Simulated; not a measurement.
## Formation energy and levels of the substitutional impurity Ga_Li in LiF (Fm-3m)

Aim: at which Fermi levels does Ga_Li in LiF (Fm-3m) change its charge? The model is a cell of 54 host atoms with 1 Li taken out and 1 Ga put in.

Method: place-levels on PBEsol runs: charge-transition levels and formation energies with image-charge correction and potential alignment at the atomic sites; PAW set soft_1.

## 1. Starting point

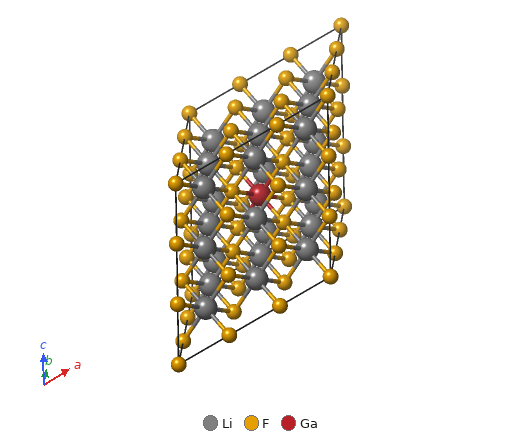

Start, viewed slightly off an axis; lithium grey, fluorine orange, gallium red. Bonds to atoms that aren't drawn are left out. Some periodic images of atoms are drawn too.

The cell holds 54 atoms: 26 Li, 27 F and 1 Ga. Its edges and angles: a = 8.499 Å, b = 8.499 Å, c = 8.499 Å, α = 60.0°, β = 60.0°, γ = 60.0°. It derives from LiF (space group Fm-3m). Nearest the centre at fractional (0.667, 0.667, 0.333): Ga51 at 0.00 Å, F32 at 2.00 Å, F34 at 2.00 Å, F28 at 2.00 Å, F44 at 2.00 Å, F46 at 2.00 Å, F50 at 2.00 Å, Li35 at 2.83 Å.

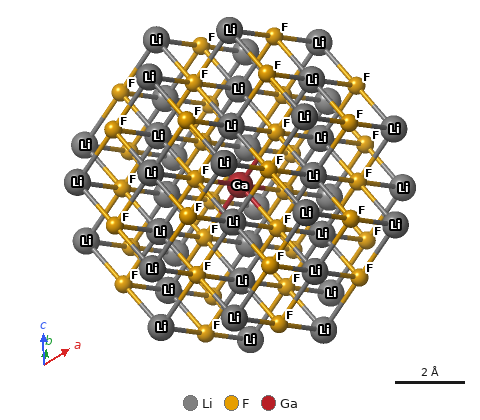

The atoms within 5 Å of the centre.

Known beforehand: the electronic dielectric constant, 2.09, and the static one, 9.46, from a response run on this crystal (DFPT, PBEsol) at that run's own cell.

The cell's shortest repeat is 8.5 Å.

## 2. Charge states

A transition level is the Fermi level at which two charge states cost the same, so each charge needs its own total energy, at its own relaxed structure.

Each atom starts 0.05 Å or so off its site in a random direction: a symmetric start keeps its symmetry, and would miss off-centre moves and Jahn–Teller distortions. Forces are taken at one point at (¼, ¼, ¼). The cell holds 1 electron more than the neutral one, with a uniform background that keeps it neutral on the whole. The electron count is odd, so at least one spin is unpaired; this run locks the moment at 1 μB.

The sampling was tested on the host first: at the k-points planned (1x1x1 shifted 0.25 0.25 0.25) its energy lies 0.006 eV an atom from the dense-mesh value, under the bound of 0.02 eV set for this test; that bounds the host's error, not the defect's.

One of the inputs; charge, spin and start change from state to state.

qm1_M1.relax/input.yaml

```yaml
crystal:
  lattice:
    - [0.0, 6.00988155, 6.00988155]
    - [6.00988155, 0.0, 6.00988155]
    - [6.00988155, 6.00988155, 0.0]
  atoms:
    - { symbol: Li, position: [0.0, 0.0, 0.0] }
    - { symbol: F, position: [0.16666667, 0.16666667, 0.16666667] }
[... 6 atom lines left out ...]
    - { symbol: Li, position: [0.0, 0.33333333, 0.33333333] }
[... 3 atom lines left out ...]
    - { symbol: Li, position: [0.0, 0.66666667, 0.0] }
[... 1 atom line left out ...]
    - { symbol: Li, position: [0.0, 0.66666667, 0.33333333] }
[... 5 atom lines left out ...]
    - { symbol: Li, position: [0.33333333, 0.0, 0.33333333] }
[... 6 atom lines left out ...]
    - { symbol: F, position: [0.5, 0.5, 0.5] }
[... 1 atom line left out ...]
    - { symbol: F, position: [0.5, 0.5, 0.83333333] }
[... 1 atom line left out ...]
    - { symbol: F, position: [0.5, 0.83333333, 0.16666667] }
    - { symbol: Li, position: [0.33333333, 0.66666667, 0.33333333] }
    - { symbol: F, position: [0.5, 0.83333333, 0.5] }
    - { symbol: Li, position: [0.33333333, 0.66666667, 0.66666667] }
[... 1 atom line left out ...]
    - { symbol: Li, position: [0.66666667, 0.0, 0.0] }
[... 1 atom line left out ...]
    - { symbol: Li, position: [0.66666667, 0.0, 0.33333333] }
[... 4 atom lines left out ...]
    - { symbol: F, position: [0.83333333, 0.5, 0.16666667] }
    - { symbol: Li, position: [0.66666667, 0.33333333, 0.33333333] }
    - { symbol: F, position: [0.83333333, 0.5, 0.5] }
    - { symbol: Li, position: [0.66666667, 0.33333333, 0.66666667] }
[... 1 atom line left out ...]
    - { symbol: Li, position: [0.66666667, 0.66666667, 0.0] }
    - { symbol: F, position: [0.83333333, 0.83333333, 0.16666667] }
    - { symbol: Ga, position: [0.66666667, 0.66666667, 0.33333333] }
[... 1 atom line left out ...]
    - { symbol: Li, position: [0.66666667, 0.66666667, 0.66666667] }
    - { symbol: F, position: [0.83333333, 0.83333333, 0.83333333] }
  host:
    repeats: [3, 3, 3]
    atoms:
      - { symbol: Li, position: [0.0, 0.0, 0.0] }
      - { symbol: F, position: [0.5, 0.5, 0.5] }
total_charge: -1
basis:
  ecutwfc: 420
  xc_grid: 2
hamiltonian:
  xc: pbesol
  pseudopotentials: { kind: paw, paw: { folder: soft_1 }, xc_functional: pbe }
kpoints:
  mp_grid: { grid: [1, 1, 1], shift: [0.25, 0.25, 0.25] }
magnetization:
  spin_polarized: true
  initial_magnetization: 1
  spin_locking: { lock_magnetization: hard }
scf:
  occupations: { method: fixed }
  max_iter: 60
output:
  forces: true
  charged_corrections:
    epsilon: 2.09
    static_epsilon: 9.46
    defect_position: [0.666667, 0.666667, 0.333333]
relax:
  f_tol: 0.02
  max_steps: 80
  random_displacement: { amplitude: 0.05, seed: 9420 }
checkpoint:
  write: "../qm1_M1.relax.run"
  compress: false
  write_wavefunctions: true
  write_every: 100000
```

The run is started by

```
$ dft run input.yaml --threads 4 --pin off --max-ram 7536MiB --backend cpu --events-out ev --progress --plain --runs-dir out
```

The relaxed structure is kept and the sampling changed to a 2×2×2 shifted mesh.

The run of this state that the levels use, under PBEsol:

qm1_M1.point/input.yaml

```yaml
crystal:
  checkpoint: "../qm1_M1.relax.run"
  host: checkpoint
total_charge: -1
basis:
  ecutwfc: 420
  xc_grid: 2
hamiltonian:
  xc: pbesol
  pseudopotentials: { kind: paw, paw: { folder: soft_1 }, xc_functional: pbe }
kpoints:
  mp_grid: { grid: [2, 2, 2], shift: [0.5, 0.5, 0.5] }
magnetization:
  spin_polarized: true
  initial_magnetization: 1
  spin_locking: { lock_magnetization: hard }
scf:
  occupations: { method: fermi_dirac, width: 0.01 }
  max_iter: 60
output:
  forces: true
  eigenvalues: true
  charged_corrections:
    epsilon: 2.09
    static_epsilon: 9.46
    defect_position: [0.666667, 0.666667, 0.333333]
  eigenstates: { localisation: true }
  populations: true
  efg: {}
  band_densities: [{ bands: [v1, v1] }, { bands: [c1, c1] }]
  write_density: true
  write_potential: true
  volumetric_format: npy
checkpoint:
  read: "../qm1_M1.relax.run"
  write: "../qm1_M1.point.run"
  compress: false
  write_wavefunctions: false
  write_every: 100000
```

Relaxations under PBEsol at one point at (¼, ¼, ¼); times on 4 threads of Arm Neoverse V1, shared host:

```tsv
charge	moment (μB)	occupations	outcome	steps	largest displacement against the far atoms (Å)	time
−1	1	fixed	converged	8	0.38	63 s
0	0	fixed	converged	5	0.25	20 s
+1	1	fixed	converged	5	0.10	35 s
+2	0	fixed	converged	5	0.13	20 s
```

Single points under PBEsol at a 2×2×2 shifted mesh; times on 4 threads of Arm Neoverse V1, shared host:

```tsv
charge	moment (μB)	occupations	outcome	time
−1	1	fermi-dirac	converged	69 s
0	0	fermi-dirac	converged	27 s
+1	1	fermi-dirac	converged	59 s
+2	0	fermi-dirac	converged	29 s
```

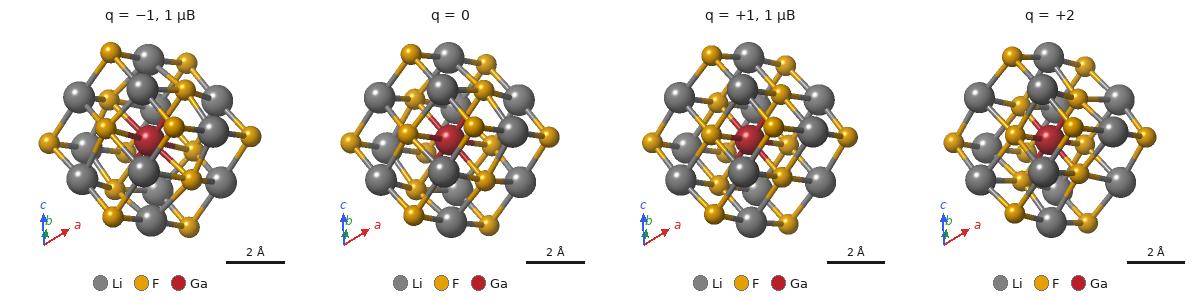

The structures near the centre after relaxation with PBEsol, by charge.

Distances (Å) from Ga51 to the nearest atoms after relaxation with PBEsol:

```tsv
charge	moment (μB)	1.	2.	3.	4.	5.	6.
−1	1	F 2.32	F 2.32	F 2.32	F 2.34	F 2.35	F 2.36
0	0	F 2.25	F 2.25	F 2.25	F 2.25	F 2.25	F 2.25
+1	1	F 2.08	F 2.08	F 2.08	F 2.08	F 2.08	F 2.08
+2	0	F 1.90	F 1.90	F 1.90	F 1.90	F 1.90	F 1.90
```

## 3. Placing the levels, PBEsol

A charged cell interacts with its images and the background, and its potential has another zero than the host's. place-levels removes the first by a point-charge model, screened by the static dielectric constant since the ions have relaxed around the charge, and the second by comparing potentials at atoms far from the defect.

The host is a run of the defect-free crystal in the same cutoffs, grids and k-points, so that basis and sampling errors cancel in part in the differences. The host is run in a cell of 2 atoms on a matching mesh. Its band edges are searched through the zone by a band path, so the gap is smaller than, or equal to, that on the mesh. Chemical potentials are energies per atom of Li (bcc) and Ga (alpha-Ga (Cmce)), run with the same functional and cutoff.

levels.point.yaml

```yaml
host:
  run: host.point.run
states: [qm1_M1.point.run, q0.point.run, qp1_M1.point.run, qp2.point.run]
geometry_from:
  qm1_M1.point.run: qm1_M1.relax.run
  q0.point.run: q0.relax.run
  qp1_M1.point.run: qp1_M1.relax.run
  qp2.point.run: qp2.relax.run
chemical_potentials:
  Li:
    energy: -202.997011
    dataset: <sha256 of the dataset>
  Ga:
    energy: -3743.205341
    dataset: <sha256 of the dataset>
epsilon: 2.09
static_epsilon: 9.46
vertical:
  - { from: qm1_M1.point.run, to: qm1_M1.point_neutral.run }
  - { from: qp1_M1.point.run, to: qp1_M1.point_neutral.run }
  - { from: qp2.point.run, to: qp2.point_neutral.run }
```

The run is started by

```
$ dft place-levels levels.point.yaml -- --threads 4 --pin off --max-ram 7536MiB
```

Numbers of over 12 decimals in the logs are rounded to 6 here.

The log of the run:

```text
[... repeated set-up lines and file paths are left out, and long positions are rounded to six places ...]
(+2/+1) 5.000 eV above the valence edge, 4.057 eV under the conduction edge; not on the lower envelope
(+1/0) 4.390 eV above the valence edge, 4.668 eV under the conduction edge; not on the lower envelope
(0/-1) 8.486 eV above the valence edge, 0.572 eV under the conduction edge
(+2/0) 4.695 eV above the valence edge, 4.362 eV under the conduction edge: charges between them are lowest nowhere
formation energy of charge +2: -4.115 eV with the Fermi level at the valence edge
formation energy of charge +1: +0.886 eV with the Fermi level at the valence edge
formation energy of charge 0: +5.275 eV with the Fermi level at the valence edge
formation energy of charge -1: +13.761 eV with the Fermi level at the valence edge
vertical -1 to 0: no energy, since no alignment is typed
  the change from vertical[0].from (qm1_M1.point.run) to vertical[0].to (qm1_M1.point_neutral.run): by its potential at epsilon 2.09 it stands at 0.664 0.663 0.330, with an rms radius of about 1.6 Å (0.9 0.9 0.9 Å across the planes of the cell's vectors); [...]
vertical +1 to 0: no energy, since no alignment is typed
  the change from vertical[1].from (qp1_M1.point.run) to vertical[1].to (qp1_M1.point_neutral.run): by its potential at epsilon 2.09 it stands at 0.667 0.666 0.334, with an rms radius of about 1.9 Å (1.1 1.1 1.1 Å across the planes of the cell's vectors); [...]
vertical +2 to 0: no energy, since no alignment is typed
  the change from vertical[2].from (qp2.point.run) to vertical[2].to (qp2.point_neutral.run): by its potential at epsilon 2.09 it stands at 0.667 0.667 0.332, with an rms radius of about 2.4 Å (1.4 1.4 1.4 Å across the planes of the cell's vectors); [...]
  edges by pbesol, gap 9.057 eV; the host is sampled to repeats of 17.00 Å
  the defect's cells are sampled to repeats of 17.00 Å, like sampling
  charge +2: -30723.4705 eV with its correction of +1.967 eV, at epsilon 9.46, aligned at sites: +0.4027 eV, mean over 21 atomic sites at or beyond 4.25 Å from the defect at [0.6667, 0.6667, 0.3333], with +0.000000 for the charge's moments and without [...]
  charge +1: -30717.4735 eV with its correction of +0.688 eV, at epsilon 9.46, aligned at sites: +0.3974 eV, mean over 21 atomic sites at or beyond 4.25 Å from the defect at [0.6667, 0.6667, 0.3333], with +0.000000 for the charge's moments and without [...]
  charge 0: +0.000 eV for its dipole among its images, +0.000 omitted
  charge -1: -30702.6046 eV with its correction of -0.081 eV, at epsilon 9.46, aligned at sites: +0.3717 eV, mean over 21 atomic sites at or beyond 4.25 Å from the defect at [0.6667, 0.6667, 0.3333], with +0.000000 for the charge's moments and without [...]
  of states[3] (qp2.point.run): it parts from the run at its places by a charge that spreads by about 1.4 Å along one vector (1.2 Å or more is wide), by its potential at epsilon 2.09, taken for that of held ions (one typed too small widens it), where the cell [...]
  of states[2] (qp1_M1.point.run): its alignment with the host at atomic sites is doubtful: the cell is too small to show whether the defect's potential has decayed: take a larger one
  of states[1] (q0.point.run): its alignment with the host at atomic sites is doubtful: the cell is too small to show whether the defect's potential has decayed: take a larger one
  of states[0] (qm1_M1.point.run): its alignment with the host at atomic sites is doubtful: the cell is too small to show whether the defect's potential has decayed: take a larger one
  of vertical[2].from (qp2.point.run): it parts from the run at its places by a charge that spreads by about 1.4 Å along one vector (1.2 Å or more is wide), by its potential at epsilon 2.09, taken for that of held ions (one typed too small widens it), where [...]
```

The job ended after 0.45 s (4 threads of Arm Neoverse V1, shared host).

Levels between the charges placed, in eV above the valence top:

```tsv
	gap (eV)	(+2/+1)	(+1/0)	(0/−1)
PBEsol	9.06	5.00	4.39	8.49
```

Corrections by state:

```tsv
charge	moment (μB)	image terms and alignment (eV)	band filling (eV)	ε used	over the lowest of its charge, as the program ranks them, band filling apart (eV)
+2	0.0	1.967	-	9.46	0.000
+1	1.0	0.688	-	9.46	0.000
0	0.0	0.000	-	-	0.000
−1	1.0	-0.081	-	9.46	0.000
```

The charged structures listed were also run neutral, and place-levels reads from each pair, by the potential or the spins, how wide the charge is by which they differ; that can be the carrier of either run.

```tsv
charge	rms radius (Å)	spread where it is widest against the cell (Å)	wide from (Å)	reading
+2	2.4	1.40	1.20	wide
+1	1.9	1.11	1.20	narrow
−1	1.6	0.93	1.20	narrow
```

The neutral runs of these pairs need not share the spin of the lowest neutral state, and very wide values only mean spread over the cell.

From the program's caveats on the states, each cut to its opening words:

- charge +2: it parts from the run at its places by a charge that spreads by about 1.4 Å along one vector (1.2 Å or more is wide), by its potential at epsilon 2.09, taken [...]
- charge +2, +1 (1 μB), 0, −1 (1 μB): its alignment with the host at atomic sites is doubtful: the cell is too small to show whether the defect's potential has decayed: take a larger one

Chemical potentials of the elements' reference phases, run alike. Formation energy by charge state (elemental references; gap 9.06 eV):

```tsv
charge	at valence top (eV)	at conduction bottom (eV)	correction included (eV)
+2	-4.11	14.00	1.97
+1	0.89	9.94	0.69
0	5.28	5.28	0.00
−1	13.76	4.70	-0.08
```

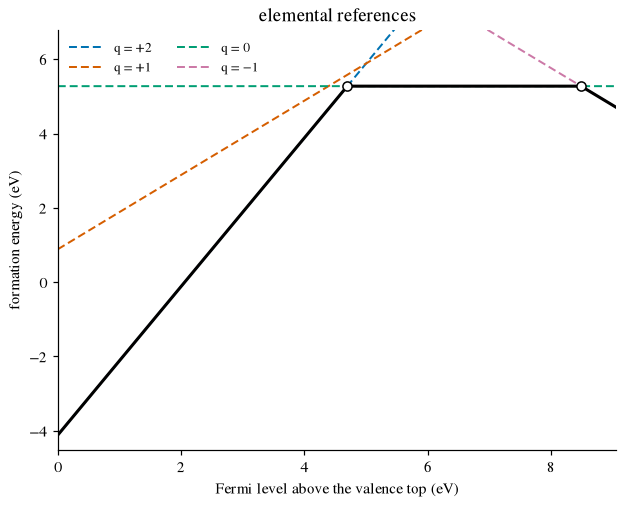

Formation energy against Fermi level; the thick line follows the lowest charge state and circles mark the transition levels.

The charge transition levels (eV, zero at the valence-band top of the host):

```tsv
	conduction bottom	valence top
Ga_Li	9.06	0.00
```

```tsv
	level	energy (eV)
Ga_Li	(+2/0)	4.70
Ga_Li	(0/−1)	8.49
```

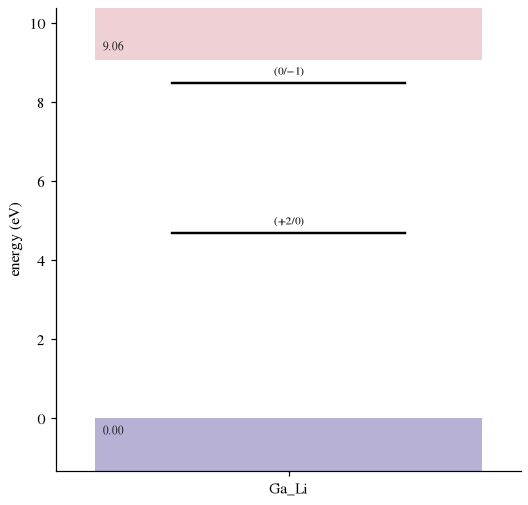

Charge transition levels. Shaded: valence and conduction bands.

## 4. The same at the relaxations' own k-points

The relaxations' own energies give the levels at their sampling, for comparison.

levels.relax_mesh.yaml

```yaml
host:
  run: host.relax.run
states: [qm1_M1.relax.run, q0.relax.run, qp1_M1.relax.run, qp2.relax.run]
chemical_potentials:
  Li:
    energy: -202.997011
    dataset: <sha256 of the dataset>
  Ga:
    energy: -3743.205341
    dataset: <sha256 of the dataset>
```

The run is started by

```
$ dft place-levels levels.relax_mesh.yaml -- --threads 4 --pin off --max-ram 7536MiB
```

The log of the run:

```text
[...]
(0/-1) 8.386 eV above the valence edge, 0.663 eV under the conduction edge
[...]
formation energy of charge +2: -4.076 eV with the Fermi level at the valence edge
formation energy of charge +1: +0.887 eV with the Fermi level at the valence edge
formation energy of charge 0: +5.230 eV with the Fermi level at the valence edge
formation energy of charge -1: +13.616 eV with the Fermi level at the valence edge
  edges by pbesol, gap 9.049 eV; the host is sampled to repeats of 8.50 Å
[... the lines on each state left out ...]
```

Elapsed: 0.14 s, on 4 threads.

Levels between neighbouring charges, in eV above the valence top:

```tsv
	gap (eV)	(+2/+1)	(+1/0)	(0/−1)
one point at (¼, ¼, ¼)	9.05	4.96	4.34	8.39
a 2×2×2 shifted mesh	9.06	5.00	4.39	8.49
```

Going from one point at (¼, ¼, ¼) to a 2×2×2 shifted mesh moves the levels that carry no band-filling term by up to 0.10 eV and formation energies against the elements by up to 0.15 eV.

## 5. Results

```yaml
gap_of_the_host: 9.06 eV (PBEsol)
level_plus_2_plus_1: 5.00 eV above the valence top, not a change between lowest states
level_plus_1_over_0: 4.39 eV above the valence top, not a change between lowest states
level_0_minus_1: 8.49 eV above the valence top
level_plus_2_over_0: 4.70 eV above the valence top
lowest_of_the_charges_placed_just_above_the_valence_top_0p02_ev: +2
lowest_of_the_charges_placed_just_below_the_conduction_bottom_0p02_ev: −1
lowest_formation_energy_at_mid_gap_of_the_charges_run_elemental_references: 4.94 eV
```

In words: Of the charges placed (−1, 0, +1 and +2), the lowest changes at 4.70 eV (+2/0) and 8.49 eV (0/−1) above the valence top, in a gap of 9.06 eV. (+2/0) passes over charge +1, which lies 0.31 eV above the two there; a lower structure or spin state of it, if missed, would change that. Charges above +2 and below −1 were not placed, so these runs say nothing of levels that involve them. States placed: +2 at 0 μB; +1 at 1 μB; 0 at 0 μB; −1 at 1 μB. Other spin states or structures, where not listed, weren't placed. Corrections reach 2.0 eV, so the cell is small for these charges and their levels are rough. Ga is taken at its element; compounds, which aren't counted here, bound the chemical potentials and would shift these formation energies. Going from one point at (¼, ¼, ¼) to a 2×2×2 shifted mesh moves the levels that carry no band-filling term by up to 0.10 eV and formation energies against the elements by up to 0.15 eV. The program doubts the alignment of potentials for at least one state, a sign that the cell is small. Limits: the images are only 8.5 Å apart; PBEsol makes the gap too small and tends to spread out bound carriers; where a gas molecule sets a chemical potential or the host's formation energy, its binding is uncorrected.

[Logs are printed without paths, hosts, clocks, repeated set-up lines and the standing remarks that a program may print on its own settings, such as how far it seeks lower states.]

[Hosts, paths, dates, database ids (printed as entryN), source tags and the programs' standing remarks are cut or masked in the printed files.]

[Where a table of states has a column of steps, it counts the stored structures, which are thinned; the runs took as many ionic steps or more.]

[A defect's name tells the site on which it was built; relaxed atoms can leave that site.]

[For some hosts the program warned that the k-mesh of the response run may be too coarse for force constants and the static dielectric constant; such warnings are not shown here.]
